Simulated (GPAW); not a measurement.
Computed N K edges (GPAW, LDA, full core hole (charged cell), supercells with 5.4 to 7.2 Å between holes, Gaussian full width 0.9 eV up to 4 eV, rising linearly to 3.5 eV at 25 eV, without spin-orbit coupling) of these absorbers are given in random order:
A. HfBrN (Pmmn): 2 Hf at 2.12 Å and 2 Hf at 2.16 Å (4-fold, site symmetry mm2)
B. HfBrN (R-3m): 3 Hf at 2.12 Å and 1 Hf at 2.14 Å (distorted tetrahedral, site symmetry 3m)

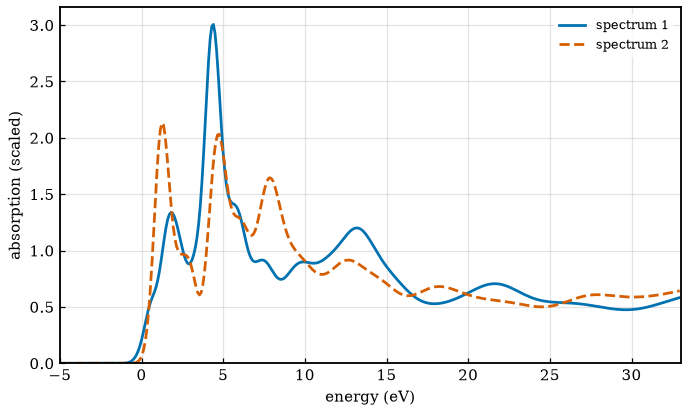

Energy from 393.2 eV of photon energy (total-energy differences plus the lowest empty eigenvalue of the charged cell, less 7.8 eV, the free-atom term for the hole's spin); mean of 1 over the first 20 eV. In the free atom LDA prices this hole about 4 eV below PBE, which is itself good to a few eV.

Which spectrum belongs to which crystal?

Spectrum 1 is B (rising edge 394.0 eV, maxima 1.8 eV (1.34) and 4.4 eV (3.01) above its zero). Spectrum 2 is A (rising edge 393.8 eV, maxima 1.1 eV (2.13) and 4.6 eV (2.03) above its zero). After the best relative shift (up to 4 eV allowed) the shapes differ by 36 % r.m.s. (of the curve's own r.m.s. level). Between 0 and 20 eV on the axis shown, they part most near 4.2 eV, where HfBrN (R-3m) is higher by 1.5. The rising edges span 0.3 eV, lowest for HfBrN (Pmmn). The computed edges of the forms differ. How much of a difference is left by the finite cells wasn't tested for these crystals.

 Lifetime broadening is put in by hand, and intensities beyond about 20 eV depend on it. Meshes are coarse enough for small ripples in HfBrN (Pmmn) and HfBrN (R-3m). Some cells keep the holes under 6.5 Å apart, so shapes are probably not fully converged. The structures are entries of the Crystallography Open Database and the Materials Project (computed), used as given.

Wall times in the study that this comes from, which may hold more runs than are used here (GPAW, LDA, HfBrN, cutoff 500 eV), on shared hosts:

| run | atoms | k-mesh | spectrum's k-mesh | empty bands | core hole | hardware | wall time |
| --- | --- | --- | --- | --- | --- | --- | --- |
| SCF | 6 | 8×8×8 | – | – | – | 4 MPI ranks of Arm Neoverse V1 | 10 min |
| SCF | 24 | 2×2×2 | – | – | – | 4 MPI ranks of Arm Neoverse V1 | 2.5 min |
| core-level spectrum | 24 | 2×2×2 | 3×3×3 | 311 | FCH | 4 MPI ranks of Arm Neoverse V1 | 15 min |
| SCF | 6 | 7×6×3 | – | – | – | 4 MPI ranks of Intel Xeon 6975P-C (Granite Rapids) | 12 s |
| SCF | 12 | 3×3×3 | – | – | – | 4 MPI ranks of Intel Xeon 6975P-C (Granite Rapids) | 30 s |
| core-level spectrum | 12 | 3×3×3 | 4×4×4 | 173 | FCH | 4 MPI ranks of Intel Xeon 6975P-C (Granite Rapids) | 2.4 min |

[Hosts, paths, dates, database ids (printed as entryN), source tags and the programs' standing remarks are cut or masked in the printed files.]
